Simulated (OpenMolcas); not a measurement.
**Cr³⁺: multiconfigurational calculation**

- system: Cr³⁺, among 6 point charges of −1 e at 2.15 Å, octahedron (Oh), whose field is part of the energies.
- method: state-averaged CASSCF, active space 3 electrons in the shell 3d, basis ANO-RCC-VDZP, DKH2 scalar Hamiltonian, spin-orbit coupling by RASSI with atomic mean-field integrals (OpenMolcas)

### Input
```
&GATEWAY
Coord
1

Cr 0.0 0.0 0.0
Basis=ANO-RCC-VDZP
Group=XYZ
NoMove
AngMom=0.0 0.0 0.0
AMFI
XField
3 Angstrom 0
2.150000 0.000000 0.000000 -1.000000
0.000000 2.150000 0.000000 -1.000000
0.000000 0.000000 2.150000 -1.000000
&SEWARD
&RASSCF
FileOrb=start.orb
Symmetry=1
Spin=4
nActEl=3 0 0
Inactive=3 6
Ras2=5 0
CIRoot=10 10 1
SDav=10
CIMx=300
Iter=120 100
PrWF=0.3
OrbListing=Nothing
MaxOrb=0
>>> COPY $Project.JobIph JOB001
&RASSCF
FileOrb=start.orb
Symmetry=1
Spin=2
nActEl=3 0 0
Inactive=3 6
Ras2=5 0
CIRoot=40 40 1
SDav=40
CIMx=300
Iter=120 100
PrWF=0.3
OrbListing=Nothing
MaxOrb=0
>>> COPY $Project.JobIph JOB002
&RASSI
NrOfJobIphs=2 10 40
1 2 3 4 5 6 7 8 9 10
1 2 3 4 5 6 7 8 9 10 11 12 13 14 15 16 17 18 19 20 21 22 23 24 25 26 27
28 29 30 31 32 33 34 35 36 37 38 39 40
IphNames
JOB001
JOB002
EJob
SpinOrbit
DIPRint=1.0
SOCoupling=1000.0
Subsets=2
Property=9
'ANGMOM' 1 'ANGMOM' 2 'ANGMOM' 3 'MLTPL  1' 1 'MLTPL  1' 2 'MLTPL  1' 3
'AMFI' 1 'AMFI' 2 'AMFI' 3
SOProperty=3
'ANGMOM' 1 'ANGMOM' 2 'ANGMOM' 3
```

The file start.orb holds starting orbitals from an earlier step. A driver script formed the levels outside the program, from RASSI's spin-orbit matrix and the active-space energies, averaged over the components of each term or state.

Command:
```bash
OMP_NUM_THREADS=1 MOLCAS_MEM=1689 MOLCAS_PROJECT=a pymolcas a.inp > a.log  # once for each step of the input, in one work folder
```

### The program's output (extracts)
```
--- SEWARD ---
Basis set label: CR.ANO-RCC...5S4P2D1F.

      Electronic valence basis set:
      ------------------
      Associated Effective Charge  24.000000 au
      Associated Actual Charge     24.000000 au
      Nuclear Model: Point charge

      Shell  nPrim  nBasis  Cartesian Spherical Contaminant
         s      21       5        X
         p      15       4        X
         d      10       2                 X
         f       6       1                 X
                  Relativistic Douglas-Kroll-Hess integrals:
                    - DKH order of Hamiltonian: 2
                    - DKH order of Properties : 0
                  Atomic mean-field integrals
--- RASSCF ---
Wave function specifications:
      -----------------------------

      Number of closed shell electrons          18
      Number of electrons in active shells       3
      Max number of holes in RAS1 space          0
      Max nr of electrons in RAS3 space          0
      Number of inactive orbitals                9
      Number of active orbitals                  5
      Number of secondary orbitals              20
      Spin quantum number                      1.5
      State symmetry                             1
Orbital specifications:
      -----------------------

      Symmetry species                           1   2
                                                ag  au
      Frozen orbitals                            0   0
      Inactive orbitals                          3   6
      Active orbitals                            5   0
      RAS1 orbitals                              0   0
      RAS2 orbitals                              5   0
      RAS3 orbitals                              0   0
      Secondary orbitals                         7  13
      Deleted orbitals                           0   0
      Number of basis functions                 15  19
      Number of CSFs                            10
      Number of root(s) required                10
      Iter CI   SX   CI       RASSCF       Energy    max ROT     max BLB   max BLB  Level Ln srch  Step   QN
          iter iter root      energy       change     param      element    value   shift minimum  type update
 Nr of preliminary CI iterations:   1
      Total energies have been shifted. Add                -1000.00 au
        1   1    6    0   -51.91630037    0.00E+00  -2.29E-01*   4  10 2 -3.80E-01*  0.00   0.00    SX    NO
        2   1    5    0   -52.14010283   -2.24E-01*  5.74E-02    6  12 2  2.25E-01*  0.29   0.00    SX    NO
        3   1    5    0   -52.16347928   -2.34E-02*  2.86E-02    6  12 2 -5.42E-02*  0.17   0.00    SX    NO
        4   1    5    0   -52.16614511   -2.67E-03* -1.10E-02    6  12 2  2.84E-02*  0.22   0.00    SX    NO
        5   1    5    0   -52.16664850   -5.03E-04* -3.37E-03    6  12 2 -1.10E-02*  0.20   0.71    QN   YES
        6   1    4    0   -52.16675267   -1.04E-04* -6.37E-05    3  12 2  9.88E-05   0.20   1.01    QN   YES
        7   1    3    0   -52.16675270   -2.20E-08* -8.06E-06    3  10 1  2.12E-05   0.20   1.12    QN   YES
        8   1    3    0   -52.16675270   -5.16E-10   2.64E-07    3  10 1  2.42E-06   0.20   1.06    QN   YES
      Convergence after  8 iterations
        9   1    3    0   -52.16675270   -3.87E-12   2.64E-07    3  10 1  8.58E-08   0.20   1.06    QN   YES
      Natural orbitals and occupation numbers for root  1
      sym 1:   1.000000   0.000000   1.000000   1.000000   0.000000
      Natural orbitals and occupation numbers for root  2
      sym 1:   1.000000   0.142587   0.857413   0.857413   0.142587
      Natural orbitals and occupation numbers for root  3
      sym 1:   0.039297   1.000000   0.039297   0.960703   0.960703
::    RASSCF root number  1 Total energy:  -1052.20039628
::    RASSCF root number  2 Total energy:  -1052.19227676
::    RASSCF root number  3 Total energy:  -1052.19227676
::    RASSCF root number  4 Total energy:  -1052.19227676
::    RASSCF root number  5 Total energy:  -1052.18583764
::    RASSCF root number  6 Total energy:  -1052.18583764
::    RASSCF root number  7 Total energy:  -1052.18583764
::    RASSCF root number  8 Total energy:  -1052.11092916
::    RASSCF root number  9 Total energy:  -1052.11092916
::    RASSCF root number 10 Total energy:  -1052.11092916
--- RASSCF ---
Wave function specifications:
      -----------------------------

      Number of closed shell electrons          18
      Number of electrons in active shells       3
      Max number of holes in RAS1 space          0
      Max nr of electrons in RAS3 space          0
      Number of inactive orbitals                9
      Number of active orbitals                  5
      Number of secondary orbitals              20
      Spin quantum number                      0.5
      State symmetry                             1
Orbital specifications:
      -----------------------

      Symmetry species                           1   2
                                                ag  au
      Frozen orbitals                            0   0
      Inactive orbitals                          3   6
      Active orbitals                            5   0
      RAS1 orbitals                              0   0
      RAS2 orbitals                              5   0
      RAS3 orbitals                              0   0
      Secondary orbitals                         7  13
      Deleted orbitals                           0   0
      Number of basis functions                 15  19
      Number of CSFs                            40
      Number of root(s) required                40
      Iter CI   SX   CI       RASSCF       Energy    max ROT     max BLB   max BLB  Level Ln srch  Step   QN
          iter iter root      energy       change     param      element    value   shift minimum  type update
 Nr of preliminary CI iterations:   1
      Total energies have been shifted. Add                -1000.00 au
        1   1    3    0   -52.05099616    0.00E+00   1.58E-02    8  15 1 -1.31E-02*  0.20   0.00    SX    NO
        2   1    5    0   -52.05198035   -9.84E-04*  2.86E-03    6  10 2 -1.48E-02*  0.18   0.00    SX    NO
        3   1    5    0   -52.05207483   -9.45E-05*  2.02E-03    6  10 2  3.79E-03*  0.19   0.00    SX    NO
        4   1    4    0   -52.05208981   -1.50E-05* -7.31E-04    6  10 2 -2.14E-03*  0.19   0.00    SX    NO
        5   1    4    0   -52.05209253   -2.71E-06* -2.43E-04    6  10 2  8.45E-04*  0.19   0.70    QN   YES
        6   1    3    0   -52.05209316   -6.36E-07*  4.80E-06    3  10 1 -1.32E-05   0.19   1.00    QN   YES
        7   1    3    0   -52.05209316   -2.62E-10  -9.70E-07    3  10 1 -3.10E-06   0.19   1.23    QN   YES
      Convergence after  7 iterations
        8   1    3    0   -52.05209316   -8.64E-12  -9.70E-07    3   9 1  2.14E-08   0.19   1.23    QN   YES
      Natural orbitals and occupation numbers for root  1
      sym 1:   0.775059   0.216214   0.895547   0.869216   0.243965
      Natural orbitals and occupation numbers for root  2
      sym 1:   0.918156   0.243965   0.797667   0.823999   0.216214
      Natural orbitals and occupation numbers for root  3
      sym 1:   0.798302   0.404023   0.774441   0.743730   0.279503
::    RASSCF root number  1 Total energy:  -1052.11390112
::    RASSCF root number  2 Total energy:  -1052.11390112
::    RASSCF root number  3 Total energy:  -1052.11294172
::    RASSCF root number  4 Total energy:  -1052.11294172
::    RASSCF root number  5 Total energy:  -1052.11294172
::    RASSCF root number  6 Total energy:  -1052.11224718
::    RASSCF root number  7 Total energy:  -1052.10859820
::    RASSCF root number  8 Total energy:  -1052.10859820
::    RASSCF root number  9 Total energy:  -1052.10859820
::    RASSCF root number 10 Total energy:  -1052.08895416
::    RASSCF root number 11 Total energy:  -1052.08895416
::    RASSCF root number 12 Total energy:  -1052.08895416
::    RASSCF root number 13 Total energy:  -1052.08700234
::    RASSCF root number 14 Total energy:  -1052.08700234
::    RASSCF root number 15 Total energy:  -1052.08700234
::    RASSCF root number 16 Total energy:  -1052.08309035
::    RASSCF root number 17 Total energy:  -1052.08309035
::    RASSCF root number 18 Total energy:  -1052.08143597
::    RASSCF root number 19 Total energy:  -1052.08143597
::    RASSCF root number 20 Total energy:  -1052.08143597
::    RASSCF root number 21 Total energy:  -1052.08003602
::    RASSCF root number 22 Total energy:  -1052.08003602
::    RASSCF root number 23 Total energy:  -1052.08003602
::    RASSCF root number 24 Total energy:  -1052.07286755
::    RASSCF root number 25 Total energy:  -1052.07286755
::    RASSCF root number 26 Total energy:  -1052.07286755
::    RASSCF root number 27 Total energy:  -1052.06973567
::    RASSCF root number 28 Total energy:  -1052.06973567
::    RASSCF root number 29 Total energy:  -1052.00781052
::    RASSCF root number 30 Total energy:  -1052.00641495
--- RASSI ---
SPIN-FREE ENERGIES:
  (Shifted by EMIN (a.u.) =      -1052.2003962775)

 SF State       Relative EMIN(au)   Rel lowest level(eV)    D:o, cm**(-1)      L_eff

     1             0.0000000000        0.0000000000              0.0000         3.0
     2             0.0081195131        0.2209432060           1782.0271         3.0
     3             0.0081195131        0.2209432060           1782.0271         3.0
     4             0.0081195131        0.2209432060           1782.0271         3.0
     5             0.0145586416        0.3961608195           3195.2525         3.0
     6             0.0145586416        0.3961608195           3195.2525         3.0
     7             0.0145586416        0.3961608195           3195.2525         3.0
    11             0.0864951557        2.3536530900          18983.4924         4.0
    12             0.0864951557        2.3536530900          18983.4924         4.0
    13             0.0874545579        2.3797597547          19194.0569         4.0
    14             0.0874545579        2.3797597547          19194.0569         4.0
    15             0.0874545579        2.3797597547          19194.0569         4.0
    16             0.0881491015        2.3986592474          19346.4916         4.0
     8             0.0894671177        2.4345242954          19635.7627         1.0
     9             0.0894671177        2.4345242954          19635.7627         1.0
    10             0.0894671177        2.4345242954          19635.7627         1.0
    17             0.0917980743        2.4979528568          20147.3485         4.0
    18             0.0917980743        2.4979528568          20147.3485         4.0
    19             0.0917980743        2.4979528568          20147.3485         4.0
    20             0.1114421216        3.0324946152          24458.7186         3.8
    21             0.1114421216        3.0324946152          24458.7186         3.8
    22             0.1114421216        3.0324946152          24458.7186         3.8
    23             0.1133939410        3.0856063258          24887.0934         4.7
    24             0.1133939410        3.0856063258          24887.0934         4.7
    25             0.1133939410        3.0856063258          24887.0934         4.7
    26             0.1173059254        3.1920568441          25745.6747         4.5
    27             0.1173059254        3.1920568441          25745.6747         4.5
    28             0.1189603043        3.2370747880          26108.7689         4.5
    29             0.1189603043        3.2370747880          26108.7689         4.5
    30             0.1189603043        3.2370747880          26108.7689         4.5
    31             0.1203602623        3.2751695858          26416.0242         3.8
    32             0.1203602623        3.2751695858          26416.0242         3.8
    33             0.1203602623        3.2751695858          26416.0242         3.8
    34             0.1275287304        3.4702335405          27989.3211         2.6
    35             0.1275287304        3.4702335405          27989.3211         2.6
    36             0.1275287304        3.4702335405          27989.3211         2.6
    37             0.1306606038        3.5554561569          28676.6879         2.9
    38             0.1306606038        3.5554561569          28676.6879         2.9
    39             0.1925857575        5.2405254330          42267.6881         3.0
    40             0.1939813284        5.2785008509          42573.9805         3.0
Eigenvalues of complex Hamiltonian:
   -----------------------------------
  (Shifted by EMIN (a.u.) =      -1052.2003962775)

 SO State       Relative EMIN(au)   Rel lowest level(eV)    D:o, cm**(-1)     J-value

     1            -0.0004292035        0.0000000000              0.0000         2.4
     2            -0.0004292035        0.0000000000              0.0000         2.4
     3            -0.0004292035        0.0000000000              0.0000         2.4
     4            -0.0004292035        0.0000000000              0.0000         2.4
     5             0.0074324249        0.2139258064           1725.4280         2.4
     6             0.0074324249        0.2139258064           1725.4280         2.4
     7             0.0077016933        0.2212529731           1784.5256         2.4
     8             0.0077016933        0.2212529731           1784.5256         2.4
     9             0.0077016933        0.2212529731           1784.5256         2.4
    10             0.0077016933        0.2212529731           1784.5256         2.4
    11             0.0080923890        0.2318843442           1870.2734         2.6
    12             0.0080923890        0.2318843442           1870.2734         2.9
    13             0.0080923890        0.2318843442           1870.2734         2.9
    14             0.0080923890        0.2318843442           1870.2734         2.7
    15             0.0083620516        0.2392222361           1929.4575         2.9
    16             0.0083620516        0.2392222361           1929.4575         2.9
    17             0.0136026275        0.3818255712           3079.6309         2.4
    18             0.0136026275        0.3818255712           3079.6309         2.4
    19             0.0140585806        0.3942326884           3179.7011         3.0
    20             0.0140585806        0.3942326884           3179.7011         3.0
    21             0.0140585806        0.3942326884           3179.7011         2.7
    22             0.0140585806        0.3942326884           3179.7011         2.7
    23             0.0154688983        0.4326093877           3489.2300         3.6
    24             0.0154688983        0.4326093877           3489.2300         3.5
    25             0.0154688983        0.4326093877           3489.2300         3.0
    26             0.0154688983        0.4326093877           3489.2300         2.9
    27             0.0162804535        0.4546929290           3667.3458         3.5
    28             0.0162804535        0.4546929290           3667.3458         3.5
    29             0.0858689373        2.3482920420          18940.2526         3.2
    30             0.0858689373        2.3482920420          18940.2526         3.2
    31             0.0858689373        2.3482920420          18940.2526         2.7
    32             0.0858689373        2.3482920420          18940.2526         2.7
    33             0.0867101848        2.3711835507          19124.8851         2.8
    34             0.0867101848        2.3711835507          19124.8851         2.8
    35             0.0877503973        2.3994891768          19353.1854         2.9
    36             0.0877503973        2.3994891768          19353.1854         2.9
    37             0.0877503973        2.3994891768          19353.1854         3.9
    38             0.0877503973        2.3994891768          19353.1854         3.9
    39             0.0882390663        2.4127865373          19460.4358         0.5
    40             0.0882390663        2.4127865373          19460.4358         0.5
    41             0.0888009169        2.4280752699          19583.7478         1.5
Weights of the five most important spin-orbit-free states for each spin-orbit state.

 SO State  Total energy (au)           Spin-free states, spin, and weights
 -------------------------------------------------------------------------------------------------------
    1        -0.000429       1 1.5  0.9535    2 1.5  0.0250    4 1.5  0.0126    3 1.5  0.0080    5 1.5  0.0002
    2        -0.000429       1 1.5  0.9535    3 1.5  0.0260    4 1.5  0.0130    2 1.5  0.0066    7 1.5  0.0002
    3        -0.000429       1 1.5  0.9535    4 1.5  0.0251    3 1.5  0.0160    2 1.5  0.0045    6 1.5  0.0002
    4        -0.000429       1 1.5  0.9535    2 1.5  0.0247    3 1.5  0.0108    4 1.5  0.0101    5 1.5  0.0002
    5         0.007432       4 1.5  0.3279    3 1.5  0.3279    2 1.5  0.3279    7 1.5  0.0053    6 1.5  0.0053
    6         0.007432       2 1.5  0.3279    4 1.5  0.3279    3 1.5  0.3279    5 1.5  0.0053    6 1.5  0.0053
    7         0.007702       4 1.5  0.5115    3 1.5  0.2370    2 1.5  0.1356    7 1.5  0.0399    6 1.5  0.0348
    8         0.007702       4 1.5  0.4162    2 1.5  0.3378    3 1.5  0.1300    7 1.5  0.0461    6 1.5  0.0288
    9         0.007702       2 1.5  0.4598    3 1.5  0.3465    4 1.5  0.0778    5 1.5  0.0428    6 1.5  0.0281
   10         0.007702       3 1.5  0.4652    2 1.5  0.2456    4 1.5  0.1732    5 1.5  0.0435    6 1.5  0.0348
   11         0.008092       3 1.5  0.4673    2 1.5  0.2879    4 1.5  0.1896    1 1.5  0.0249    5 1.5  0.0170
   12         0.008092       4 1.5  0.4399    2 1.5  0.3421    3 1.5  0.1628    1 1.5  0.0249    7 1.5  0.0151
```

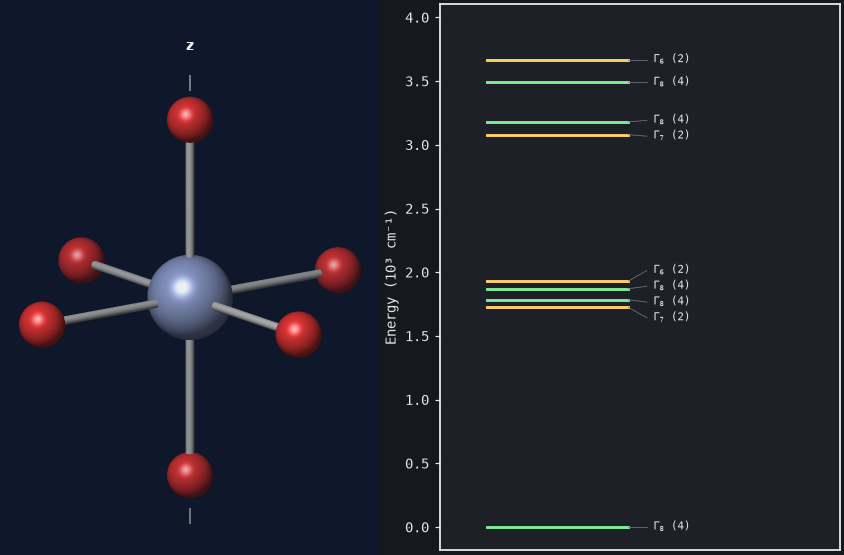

Cr³⁺ (3d³) among 6 point charges of −1 e at 2.15 Å, arranged as: octahedron (Oh), with its levels. Labels give the representation in O, Td, D4 or D3 as the site allows (double group for half-integer spin) where it could be assigned and, in brackets, the degeneracy; spin-free states, where drawn, share the zero of the spin-orbit levels. The ground level is Γ₈, 4-fold degenerate, 100 % from states of spin multiplicity 4. The next level lies at 1,730 cm⁻¹ (Γ₇).

### Results in brief

```
                                 quantity                      value
                                  outcome                  converged
      energy of the lowest spin-free term        −1052.20040 hartree
    energy of the lowest spin-orbit level        −1052.20083 hartree
largest spread among components of a term                   0.0 cm⁻¹
                                 hardware  1 CPU thread, shared host
                                wall time                      8.6 s
```

### Remarks

Without dynamic correlation the splittings between terms come out too large, often by 20 to 50 %. Caveats: point charges lack covalency, field too small at true ligand charges.
